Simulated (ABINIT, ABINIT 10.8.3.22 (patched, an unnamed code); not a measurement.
**A GW run on BeSe (F-43m) in ABINIT, with inputs changed**

What do changed inputs do to GW on BeSe (F-43m)?

Method: PBE and many-body steps on it, plane waves, in ABINIT 10.8.3.22 (patched build).

The database entry behind the starting cell differs from later determinations by our own check (about 1.3 % short), so it need not match the best structure at ambient conditions.

**1. Starting point**

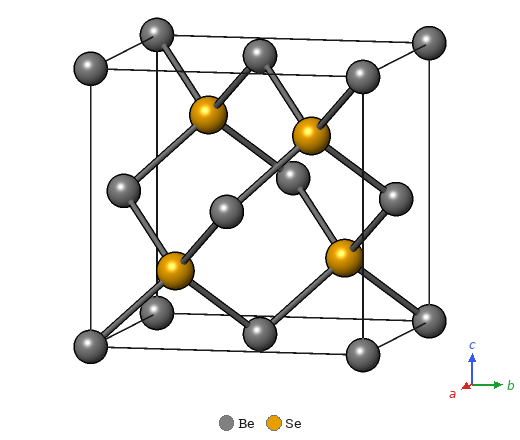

The cell as given, slightly off an axis (beryllium grey, selenium orange). This picture shows the conventional cell, with its axes. Bonds to atoms that aren't drawn are left out. Some periodic images of atoms are drawn too.

As a file:

```cif
data_structure
_symmetry_space_group_name_H-M 'P 1'
_symmetry_Int_Tables_number 1
_cell_length_a 3.5850
_cell_length_b 3.5850
_cell_length_c 3.5850
_cell_angle_alpha 60.000
_cell_angle_beta 60.000
_cell_angle_gamma 60.000
_cell_volume 32.58
loop_
_atom_site_label
_atom_site_type_symbol
_atom_site_fract_x
_atom_site_fract_y
_atom_site_fract_z
_atom_site_occupancy
Be1 Be 0.00000 0.00000 0.00000 1
Se2 Se 0.25000 0.25000 0.25000 1
```

The cell and positions come from the Crystallography Open Database and are kept as given unless a step says otherwise.

**2. Screening, 4×4×4 mesh, 40 bands, screening to 114.3 eV**

This step: ABINIT 10.8.3.22 (patched build); RPA screening on PBE, plane waves, norm-conserving pseudopotentials.

The RPA dielectric matrix is built and inverted for each q.

Input file run.abi:

```
acell 3*1.0 Angstrom
rprim 
  0.000000000000 2.535000000000 2.535000000000
  2.535000000000 -0.000000000000 2.535000000000
  2.535000000000 2.535000000000 -0.000000000000
ntypat 2
znucl 4 34
natom 2
typat 1 2
xred 
  0.000000000000 0.000000000000 0.000000000000
  0.250000000000 0.250000000000 0.250000000000
pp_dirpath "pseudos"
pseudos "Be.upf, Se.upf"
ecut 39
ngkpt 4 4 4
nshiftk 1
shiftk 0 0 0
kptopt 1
chksymbreak 0
istwfk *1
occopt 1
irdwfk 1
optdriver 3
nband 40
ecuteps 4.2
inclvkb 2
awtr 1
symchi 1
indata_prefix "in"
outdata_prefix "out"
tmpdata_prefix "tmp"
```

Started as:

```sh
$ abinit run.abi > log
```

Output:

```text
.Version 10.8.3.22 of ABINIT. v10.8.2 released Aug 2026.

 Symmetries : space group F-4 3 m (#216); Bravais cF (face-center cubic)
[... echo of the input left out ...]
== DATASET  1 ==================================================================
-   mpi_nproc: 1, omp_nthreads: -1 (-1 if OMP is not activated)

--- !DatasetInfo
iteration_state: {dtset: 1, }
dimensions: {natom: 2, nkpt: 8, mband: 40, nsppol: 1, nspinor: 1, nspden: 1, mpw: 2637, }
cutoff_energies: {ecut:  39.0, pawecutdg:  -1.0, }
electrons: {nelect:   2.00000000E+01, charge:   0.00000000E+00, occopt:   1.00000000E+00, tsmear:   1.00000000E-02, }

 SCREENING: Calculation of the susceptibility and dielectric matrices

 Based on a program developped by R.W. Godby, V. Olevano, G. Onida, and L. Reining.
 Incorporated in ABINIT by V. Olevano, G.-M. Rignanese, and M. Torrent.
.Using double precision arithmetic ; gwpc =  8

[... cell and pseudopotentials left out ...]
--------------------------------------------------------------------------------

 ==== K-mesh for the wavefunctions ====
 Number of points in the irreducible wedge :     8
[... list of points left out ...]
 Together with 24 symmetry operations and time-reversal symmetry
 yields    64 points in the full Brillouin Zone.

 ==== Q-mesh for the screening function ====
 Number of points in the irreducible wedge :     8
[... list of points left out ...]
 Together with 24 symmetry operations and time-reversal symmetry
 yields    64 points in the full Brillouin Zone.

 setmesh: FFT mesh size selected  =    25x   25x   25
          total number of points  =        15625

 vcoul_init : cutoff-mode = AUXILIARY_FUNCTION
 q-points for optical limit:   1
     1)      0.000010    0.000020    0.000030

- screening: taking advantage of time-reversal symmetry
- Maximum band index for partially occupied states nbvw = 10
- Remaining bands to be divided among processors   nbcw = 30
- Number of bands treated by each node ~30

 Number of electrons calculated from density =   20.0000; Expected =   20.0000
 average of density, n =  0.090964
 r_s =    1.3794
 omega_plasma =   29.0931 [eV]

 calculating chi0 at frequencies [eV] :
  1    0.000000E+00    0.000000E+00
  2    0.000000E+00    2.909312E+01

--------------------------------------------------------------------------------
  q-point number  1        q = ( 0.000000, 0.000000, 0.000000) [r.l.u.]
--------------------------------------------------------------------------------
[... chi0 elements left out ...]
 For q-point:  0.000010 0.000020 0.000030
  dielectric constant =   6.8958
  dielectric constant without local fields =   7.8753

  Average fulfillment of the sum rule on Im[epsilon] for q-point    1 :     40.19  [%]
[... wings left out ...]
  q-point number  2        q = ( 0.250000, 0.000000, 0.000000) [r.l.u.]
--------------------------------------------------------------------------------
[... chi0 elements left out ...]
  Average fulfillment of the sum rule on Im[epsilon] for q-point    2 :     51.61  [%]

 [... 6 further q-points ...]
```

Elapsed: 12 s, on 1 MPI rank of Intel Xeon Platinum 8375C at 2.90GHz (Ice Lake), shared host; peak memory 0.16 GiB.

Numbers from this step:

```
ε∞ with local fields, on this mesh, along the program's q direction : 6.896
the same without local fields                                       : 7.875
plasma frequency                                                    : 29.09 eV
plane waves in the screening matrix                                 : 89
```

Local fields lower ε∞ by 12 %. On a Γ-centred mesh this coarse the value itself is usually too large, while a short band sum pulls it down.

**3. Base**

The self-energy is evaluated for the states that the input lists, and the levels follow from it, in one-shot runs by the linearised quasiparticle equation.

This step: G0W0 on PBE, plane waves, norm-conserving pseudopotentials.

run.abi, as its differences from that of step 2:

```diff
@@ -23,8 +23,17 @@
 irdwfk 1
-optdriver 3
+optdriver 4
 nband 40
+gwcalctyp 0
+ecutsigx 39
+symsigma 1
+nkptgw 2
+kptgw 
+  0.0000000000 0.0000000000 0.0000000000
+  0.5000000000 0.5000000000 0.0000000000
+bdgw 
+  8 14
+  9 12
 ecuteps 4.2
-inclvkb 2
-awtr 1
-symchi 1
+irdscr 1
+ppmodel 1
 indata_prefix "in"
```

Started as:

```sh
$ abinit run.abi > log
```

Output:

```text
.Version 10.8.3.22 of ABINIT. v10.8.2 released Aug 2026.

 Symmetries : space group F-4 3 m (#216); Bravais cF (face-center cubic)
[... echo of the input left out ...]
== DATASET  1 ==================================================================
-   mpi_nproc: 1, omp_nthreads: -1 (-1 if OMP is not activated)

--- !DatasetInfo
iteration_state: {dtset: 1, }
dimensions: {natom: 2, nkpt: 8, mband: 40, nsppol: 1, nspinor: 1, nspden: 1, mpw: 2637, }
cutoff_energies: {ecut:  39.0, pawecutdg:  -1.0, }
electrons: {nelect:   2.00000000E+01, charge:   0.00000000E+00, occopt:   1.00000000E+00, tsmear:   1.00000000E-02, }

 SIGMA: Calculation of the GW corrections

 Based on a program developped by R.W. Godby, V. Olevano, G. Onida, and L. Reining.
 Incorporated in ABINIT by V. Olevano, G.-M. Rignanese, and M. Torrent.
.Using double precision arithmetic ; gwpc =  8

[... cell and pseudopotentials left out ...]
--------------------------------------------------------------------------------

 ==== K-mesh for the wavefunctions ====
 Number of points in the irreducible wedge :     8
[... list of points left out ...]
 Together with 24 symmetry operations and time-reversal symmetry
 yields    64 points in the full Brillouin Zone.

 ==== Q-mesh for screening function ====
 Number of points in the irreducible wedge :     8
[... list of points left out ...]
 Together with 24 symmetry operations and time-reversal symmetry
 yields    64 points in the full Brillouin Zone.

 vcoul_init : cutoff-mode = AUXILIARY_FUNCTION
 q-points for optical limit:   1
     1)      0.000010    0.000020    0.000030
 setmesh: FFT mesh size selected  =    40x   40x   40
          total number of points  =        64000

 Number of electrons calculated from density =   20.0000; Expected =   20.0000
 average of density, n =  0.090964
 r_s =    1.3794
 omega_plasma =   29.0931 [eV]

 === KS Band Gaps ===
  >>>> For spin  1
   Minimum direct gap =   4.6980 [eV], located at k-point      :   0.0000  0.0000  0.0000
   Fundamental gap    =   2.5364 [eV], Top of valence bands at :   0.0000  0.0000  0.0000
                                       Bottom of conduction at :   0.5000  0.5000  0.0000
 SIGMA fundamental parameters:
 PLASMON POLE MODEL  1
 number of plane-waves for SigmaX                 2637
 number of plane-waves for SigmaC and W             89
 number of plane-waves for wavefunctions          2637
 number of bands                                    40
 number of independent spin polarizations            1
 number of spinorial components                      1
 number of k-points in IBZ                           8
 number of q-points in IBZ                           8
 number of symmetry operations                      24
 number of k-points in BZ                           64
 number of q-points in BZ                           64
 number of frequencies for dSigma/dE                 9
 frequency step for dSigma/dE [eV]                0.25
 number of omega for Sigma on real axis              0
 max omega for Sigma on real axis  [eV]           0.00
 zcut for avoiding poles [eV]                     0.10

 EPSILON^-1 parameters (SCR file):
 dimension of the eps^-1 matrix on file             89
 dimension of the eps^-1 matrix used                89
 number of plane-waves for wavefunctions          2637
 number of bands                                    40
 number of q-points in IBZ                           8
 number of frequencies                               2
 number of real frequencies                          1
 number of imag frequencies                          1

 matrix elements of self-energy operator (all in [eV])

 Perturbative Calculation

--- !SelfEnergy_ee
iteration_state: {dtset: 1, }
kpoint     : [   0.000,    0.000,    0.000, ]
spin       : 1
KS_gap     :    4.698
QP_gap     :    6.422
Delta_QP_KS:    1.724
data: !SigmaeeData |
     Band     E0 <VxcDFT>   SigX SigC(E0)      Z dSigC/dE  Sig(E)    E-E0       E
        8   4.095 -14.348 -18.023   2.201   0.813  -0.230 -15.546  -1.199   2.896
        9   4.095 -14.348 -18.023   2.201   0.813  -0.230 -15.546  -1.199   2.896
       10   4.095 -14.348 -18.023   2.201   0.813  -0.230 -15.546  -1.199   2.896
       11   8.793 -12.390  -7.761  -3.988   0.820  -0.219 -11.864   0.526   9.318
       12   9.119 -10.924  -5.780  -3.957   0.817  -0.224  -9.954   0.969  10.088
       13   9.119 -10.924  -5.780  -3.957   0.817  -0.224  -9.954   0.969  10.088
       14   9.119 -10.924  -5.780  -3.957   0.817  -0.224  -9.954   0.969  10.088

--- !SelfEnergy_ee
iteration_state: {dtset: 1, }
kpoint     : [   0.500,    0.500,    0.000, ]
spin       : 1
KS_gap     :    5.347
QP_gap     :    7.062
Delta_QP_KS:    1.715
data: !SigmaeeData |
     Band     E0 <VxcDFT>   SigX SigC(E0)      Z dSigC/dE  Sig(E)    E-E0       E
        9   1.285 -12.815 -17.053   2.689   0.799  -0.251 -14.053  -1.238   0.047
       10   1.285 -12.815 -17.053   2.689   0.799  -0.251 -14.053  -1.238   0.047
       11   6.631  -9.438  -5.262  -3.601   0.829  -0.206  -8.961   0.477   7.108
       12   8.295 -10.266  -5.601  -3.736   0.824  -0.213  -9.500   0.766   9.061

== END DATASET(S) ==============================================================
================================================================================

 -outvars: echo values of variables after computation  --------
           etotal      0.0000000000E+00
            nband          40
             nkpt           8
          spgroup         216
 [... the other variables as echoed above ...]

 Calculation completed.
```

It took 4.7 s on 1 MPI rank; peak memory 0.19 GiB.

Numbers from this step:

- G0W0 gap on the points computed: 4.212 eV
- starting gap on the mesh: 2.536 eV
- k of the valence top: 0, 0, 0
- k of the conduction bottom: 0.5, 0.5, 0
- Z at the valence top: 0.813
- Z at the conduction bottom: 0.829
- least direct G0W0 gap on the computed points: 6.422 eV

The gap on the mesh goes from 2.54 eV to 4.21 eV, a correction of +1.68 eV.

(Continued in part 2 of 2.)

[Paths, hosts, dates, memory and timing lines, banners, echoed tables and standing remarks are left out of the program output.]

[Logs are printed without paths, hosts, clocks, repeated set-up lines and the standing remarks that a program may print on its own settings, such as how far it seeks lower states.]

[Runs of the session that timed out or met a known fault of the program may be left out.]

[Hosts, paths, dates, database ids (printed as entryN), source tags and the programs' standing remarks are cut or masked in the printed files.]

[G0W0 gaps are taken among the corrected bands and points alone; a level outside them can change the order at an edge.]

[Where the unnamed code stands beside ABINIT at settings called matched, ABINIT's density can come from a denser mesh and the files from another edition; pairs whose starting gaps differed by over 0.03 eV were left out, so agreement reads better than it is.]
